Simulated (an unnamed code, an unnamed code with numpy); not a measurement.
# Carriers in GaAs, part 3 of 3

How do electrons and holes move in GaAs? Find the band edges, their curvature and the transport coefficients against doping.

unnamed code; DFT r2SCAN, scalar-relativistic, plane waves, PAW; PAW set soft_1.

So far, gap on the ground-state mesh (eV): step 2 (a first look on a coarse mesh) 1.02; step 3 (relaxing cell and atoms, k-mesh 8×8×8, smearing width 0.02 eV) 0.970; step 8 (k-mesh 8×8×8, smearing width 0.01 eV, other band count) 0.970.

### 9. Boltzmann transport at constant relaxation time

The bands are interpolated by star functions and summed on a fine mesh. With rigid bands and one relaxation time τ, the Seebeck coefficient is free of τ and the conductivities scale with it.

This step: DFT r2SCAN, scalar-relativistic, plane waves, PAW; PAW set soft_1 (unnamed code with numpy post-processing).

Numbers from this step:

```
hole density-of-states mass at 300 K     : 1.09 m_e, all valleys
electron density-of-states mass at 300 K : 0.0606 m_e, all valleys; rough where light
gap used                                 : 0.9699 eV
```

Rigid bands, constant relaxation time; rows that the mesh does not resolve are left out; x, y and z agree. Transport, by row, the first 40 of 43 rows:

| T (K) | doping (cm^-3, + holes) | mu - E_VBM (eV) | S x (uV/K) | sigma/tau x (1/(Ω m s)) | kappa_e/tau x (W/(m K s)) | S² sigma/tau x (W/(m K² s)) | R_H, B along z (cm³/C) | Lorenz number (1e-8 V²/K²) | conductivity mass (m_e) | minority/majority carriers | mean S with tau ~ 1/DOS (uV/K) |
| --- | --- | --- | --- | --- | --- | --- | --- | --- | --- | --- | --- |
| 300 | -1.00e21 | 1.759 | -31.5 | 1.30e20 | 9.55e14 | 1.29e11 | -0.00515 | 2.46 | 0.217 | 8.00e-32 | 15.1 |
| 300 | -3.00e20 | 1.55 | -44.8 | 4.84e19 | 3.41e14 | 9.71e10 | -0.0179 | 2.35 | 0.175 | 8.70e-28 | -21.4 |
| 300 | -1.00e20 | 1.435 | -74.7 | 1.90e19 | 1.39e14 | 1.06e11 | -0.0579 | 2.43 | 0.148 | 2.30e-25 | 22.4 |
| 300 | -3.00e19 | 1.345 | -69 | 7.49e18 | 6.97e13 | 3.57e10 | -0.207 | 3.1 | 0.113 | 2.40e-23 | 50.2 |
| 300 | 1.00e17 | 0.1461 | 734 | 7.20e15 | 4.39e10 | 3.88e9 | 77.2 | 2.03 | 0.391 | 5.40e-14 | 659.5 |
| 300 | 1.00e18 | 0.0863 | 535.9 | 7.21e16 | 4.39e11 | 2.07e10 | 7.71 | 2.03 | 0.391 | 5.40e-16 | 461.6 |
| 300 | 3.00e18 | 0.0573 | 441.8 | 2.17e17 | 1.32e12 | 4.24e10 | 2.56 | 2.03 | 0.39 | 5.80e-17 | 368.2 |
| 300 | 1.00e19 | 0.0242 | 340.1 | 7.30e17 | 4.40e12 | 8.45e10 | 0.756 | 2.01 | 0.386 | 4.90e-18 | 268.7 |
| 300 | 3.00e19 | -0.0095 | 250.6 | 2.24e18 | 1.32e13 | 1.41e11 | 0.242 | 1.96 | 0.378 | 4.40e-19 | 186.9 |
| 300 | 1.00e20 | -0.0567 | 157.6 | 7.80e18 | 4.42e13 | 1.94e11 | 0.0665 | 1.89 | 0.361 | 2.10e-20 | 120.5 |
| 300 | 3.00e20 | -0.1266 | 79.5 | 2.38e19 | 1.48e14 | 1.51e11 | 0.02 | 2.07 | 0.355 | 4.70e-22 | 60.6 |
| 300 | 1.00e21 | -0.2835 | 35.6 | 7.04e19 | 5.09e14 | 8.92e10 | 0.00547 | 2.41 | 0.401 | 3.30e-25 | 17.3 |
| 600 | -1.00e21 | 1.742 | -60.8 | 1.26e20 | 1.88e15 | 4.66e11 | -0.00521 | 2.49 | 0.224 | 2.10e-16 | 9.5 |
| 600 | -3.00e20 | 1.537 | -88.7 | 4.70e19 | 6.63e14 | 3.70e11 | -0.0181 | 2.35 | 0.18 | 3.80e-14 | -12.6 |
| 600 | -1.00e20 | 1.409 | -126.8 | 1.84e19 | 2.90e14 | 2.95e11 | -0.059 | 2.63 | 0.153 | 1.30e-12 | 51.4 |
| 600 | -3.00e19 | 1.295 | -130 | 7.03e18 | 1.50e14 | 1.19e11 | -0.215 | 3.56 | 0.12 | 4.10e-11 | 21.2 |
| 600 | -1.00e19 | 1.176 | -118.2 | 3.05e18 | 5.92e13 | 4.26e10 | -0.647 | 3.23 | 0.0924 | 1.20e-9 | -42.9 |
| 600 | -1.00e18 | 0.9752 | -240.9 | 3.82e17 | 5.21e12 | 2.22e10 | -6.38 | 2.27 | 0.0738 | 5.90e-7 | -190.9 |
| 600 | -1.00e17 | 0.8441 | -430.4 | 3.93e16 | 5.08e11 | 7.28e9 | -63.7 | 2.16 | 0.0718 | 7.50e-5 | -381.1 |
| 600 | 1.00e17 | 0.3528 | 815.6 | 7.62e15 | 8.61e10 | 5.07e9 | 64.8 | 1.88 | 0.37 | 7.70e-5 | 717.8 |
| 600 | 1.00e18 | 0.2336 | 618 | 7.62e16 | 7.84e11 | 2.91e10 | 6.5 | 1.72 | 0.37 | 7.70e-7 | 566.7 |
| 600 | 3.00e18 | 0.1764 | 523.5 | 2.29e17 | 2.35e12 | 6.27e10 | 2.16 | 1.71 | 0.37 | 8.40e-8 | 472.8 |
| 600 | 1.00e19 | 0.113 | 420 | 7.63e17 | 7.86e12 | 1.35e11 | 0.647 | 1.72 | 0.369 | 7.40e-9 | 370.4 |
| 600 | 3.00e19 | 0.0527 | 326.2 | 2.30e18 | 2.38e13 | 2.44e11 | 0.213 | 1.73 | 0.368 | 7.70e-10 | 279.1 |
| 600 | 1.00e20 | -0.0212 | 225.2 | 7.69e18 | 8.16e13 | 3.90e11 | 0.0621 | 1.77 | 0.366 | 5.50e-11 | 184.9 |
| 600 | 3.00e20 | -0.1104 | 138.8 | 2.28e19 | 2.64e14 | 4.40e11 | 0.0197 | 1.93 | 0.37 | 3.30e-12 | 105 |
| 600 | 1.00e21 | -0.2751 | 71.1 | 6.98e19 | 9.46e14 | 3.53e11 | 0.00544 | 2.26 | 0.404 | 4.10e-14 | 40.2 |
| 900 | -1.00e21 | 1.717 | -91 | 1.22e20 | 2.70e15 | 1.01e12 | -0.00527 | 2.47 | 0.232 | 4.30e-11 | 2.6 |
| 900 | -3.00e20 | 1.51 | -129.9 | 4.49e19 | 9.87e14 | 7.58e11 | -0.0185 | 2.44 | 0.188 | 2.10e-9 | 9.8 |
| 900 | -1.00e20 | 1.367 | -172.6 | 1.74e19 | 4.41e14 | 5.19e11 | -0.0605 | 2.81 | 0.162 | 3.90e-8 | 28.8 |
| 900 | -3.00e19 | 1.232 | -195.7 | 6.41e18 | 2.11e14 | 2.46e11 | -0.222 | 3.66 | 0.132 | 7.50e-7 | -22.5 |
| 900 | -1.00e19 | 1.112 | -214.9 | 2.60e18 | 9.06e13 | 1.20e11 | -0.685 | 3.88 | 0.109 | 1.10e-5 | -84.7 |
| 900 | -3.00e18 | 0.9917 | -271.8 | 8.87e17 | 2.92e13 | 6.55e10 | -2.28 | 3.65 | 0.0953 | 1.70e-4 | -166.3 |
| 900 | -1.00e18 | 0.8954 | -349.2 | 3.11e17 | 1.01e13 | 3.79e10 | -6.8 | 3.59 | 0.0907 | 0.0017 | -250.1 |
| 900 | -1.00e17 | 0.7225 | -478.9 | 3.81e16 | 3.66e12 | 8.74e9 | -54.6 | 10.7 | - | 0.14 | -430.8 |
| 900 | 1.00e17 | 0.569 | 274.6 | 1.38e16 | 7.27e12 | 1.04e9 | -37.7 | 58.3 | - | 0.14 | -560.6 |
| 900 | 1.00e18 | 0.4017 | 652.9 | 7.56e16 | 2.46e12 | 3.22e10 | 5.74 | 3.62 | 0.374 | 0.0019 | 189.1 |
| 900 | 3.00e18 | 0.3164 | 569.3 | 2.25e17 | 3.93e12 | 7.28e10 | 2.01 | 1.94 | 0.376 | 2.10e-4 | 458.1 |
| 900 | 1.00e19 | 0.222 | 467 | 7.48e17 | 1.18e13 | 1.63e11 | 0.606 | 1.75 | 0.377 | 1.80e-5 | 414 |
| 900 | 3.00e19 | 0.1341 | 373 | 2.24e18 | 3.52e13 | 3.12e11 | 0.201 | 1.74 | 0.377 | 2.00e-6 | 325.9 |

Mean of the diagonal. Seebeck coefficient against p-type doping:

| p-type doping (cm^-3) | 300 K (μV/K) | 600 K (μV/K) | 900 K (μV/K) |
| --- | --- | --- | --- |
| 1.0e17 | 734 | 816 | 275 |
| 1.0e18 | 536 | 618 | 653 |
| 3.0e18 | 442 | 524 | 569 |
| 1.0e19 | 340 | 420 | 467 |
| 3.0e19 | 251 | 326 | 373 |
| 1.0e20 | 158 | 225 | 271 |
| 3.0e20 | 79.5 | 139 | 183 |
| 1.0e21 | 35.6 | 71.1 | 103 |

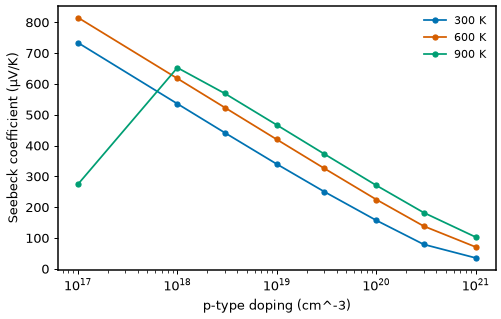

Seebeck coefficient, plotted against p-type doping.

Table of density of states by energy, zero at the valence-band maximum; read off at these points:

| energy (eV) | density of states (states/eV/cell) |
| --- | --- |
| -1.50 | 1.22 |
| -1.25 | 1.26 |
| -1.00 | 0.768 |
| -0.75 | 0.538 |
| -0.50 | 0.345 |
| -0.25 | 0.219 |
| 0.00 | 0.014 |
| 0.25 | 0 |
| 0.50 | 0 |
| 0.75 | 0 |
| 1.00 | 0.001 |
| 1.25 | 0.0035 |
| 1.50 | 0.067 |
| 1.75 | 0.243 |
| 2.00 | 0.574 |
| 2.25 | 0.895 |

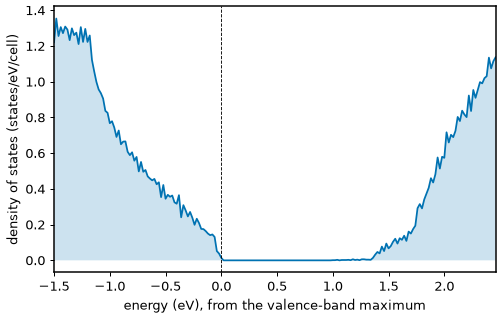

Density of states against energy.

The hot, lightly doped rows show conduction by both carriers. Its onset is set by the gap, which a semilocal level does not get right.

Settings: bands on 18×18×18 points, 1247 star functions (5 a point), sums on 108×108×108; no shift of the gap.

The thermal density-of-states mass of electrons, 0.061 mₑ, differs from 0.051 mₑ from the curvature and the valley count: the sum on the mesh is rough for so light a band.

### 10. Outcome

```json
{
  "gap": "0.970 eV, direct",
  "valence-band maximum": "Γ",
  "conduction-band minimum": "Γ",
  "electron masses (mₑ)": "0.0512, 0.0512, 0.0512",
  "hole masses along [100], from the top branch down (mₑ)": "0.341, 0.341, 0.0507",
  "hole masses along [111], from the top branch down (mₑ)": "0.794, 0.794, 0.0434",
  "Seebeck coefficient at 300 K, p-type 1e19 cm⁻³ (x, y, z)": "340, 340, 340 µV/K"
}
```

In words: GaAs has a direct gap of 0.97 eV at this level, from Γ to Γ, with conductivity masses of 0.051 mₑ (from the curvature) for electrons and 0.39 mₑ (thermal average) for holes. The conduction valley is nearly isotropic. It turns non-parabolic quickly (1.1 per eV), so the mass rises with filling. The valence top is 3-fold degenerate, so holes have several branches whose masses depend on direction. Spin–orbit coupling, left out here, would split a branch off, which lowers the hole density of states and the p-type Seebeck coefficient. At 1e20 cm⁻³ and 300 K the power factor over τ is larger for holes, by a factor of 1.8; equal relaxation times are assumed, which favours heavy bands. At low doping and high temperature, carriers excited across this gap cut the Seebeck coefficient and raise the Lorenz number. In a two-band k·p picture mₑ/m* = 1 + E_P/E_g, which gives a Kane energy of 18 eV: the mass scales with the gap, so a level that opens the gap makes the electrons heavier. Between 1e17 and 1e18 cm⁻³ the Seebeck coefficient of holes falls by 198 µV/K, the (k/e) ln 10 = 198 µV/K a decade of a non-degenerate gas. Semilocal functionals usually give gaps that are too small, and light masses that are too light along with them. Spin–orbit coupling is left out, which can shift and split bands of the heavier elements. The PAW files were made for PBE, whichever functional acts on the valence electrons.

Calculation against experiment:

```
                  quantity  measured           r2SCAN
band gap (direct gap) (eV)     1.418  0.97 (-0.45 eV)
```

Measured values from arxiv:0805.2212 (2008).

**Verdict.** The band gap is off by -0.45 eV: a clear miss. Local and semilocal functionals usually give gaps below the measured ones. An optical gap can lie under the band gap by the exciton's binding. Zero-point and thermal motion shift the measured gap.

Wall times in the study that this comes from, which may hold more runs than are used here (unnamed code, GaAs, 2 atoms), all on 4 threads of Arm Neoverse V2, shared host:

| run | level | k-mesh | cutoff | dense mesh | runs | wall time |
| --- | --- | --- | --- | --- | --- | --- |
| SCF | r2SCAN | 6×6×6 | 500 eV | – | 1 | 1.4 s |
| cell relaxation | r2SCAN | 8×8×8 | 500 eV | – | 2 | 4.2 to 7.6 s each |
| SCF, dense-mesh levels and bands, from a saved state | r2SCAN | 8×8×8 | 500 eV | 18×18×18 | 1 | 8 s |
| SCF and states at listed k-points, from a saved state | r2SCAN | 8×8×8 | 500 eV | – | 3 | 2.5 to 8.5 s each |
| SCF | r2SCAN, spin-orbit | 8×8×8 | 500 eV | – | 1 | 9.5 s |
| SCF, dense-mesh levels and bands, from a saved state | r2SCAN, spin-orbit | 8×8×8 | 500 eV | 18×18×18 | 1 | 46 s |
| SCF and states at listed k-points, from a saved state | r2SCAN, spin-orbit | 8×8×8 | 500 eV | – | 3 | 10 to 41 s each |
| SCF | PBEsol | 8×8×8 | 420 eV | – | 1 | 1.4 s |
| SCF, dense-mesh levels and bands, from a saved state | PBEsol | 8×8×8 | 420 eV | 18×18×18 | 1 | 5 s |
| SCF and states at listed k-points, from a saved state | PBEsol | 8×8×8 | 420 eV | – | 3 | 1.4 to 5.1 s each |

Each time is that of one step. Some steps read the files of earlier runs, which need not all be listed here.

[Launcher and loader lines and one remark on files are left out of these logs.]

[Logs are printed without paths, hosts, clocks, repeated set-up lines and the standing remarks that a program may print on its own settings, such as how far it seeks lower states.]

[Hosts, paths, dates, database ids (printed as entryN), source tags and the programs' standing remarks are cut or masked in the printed files.]
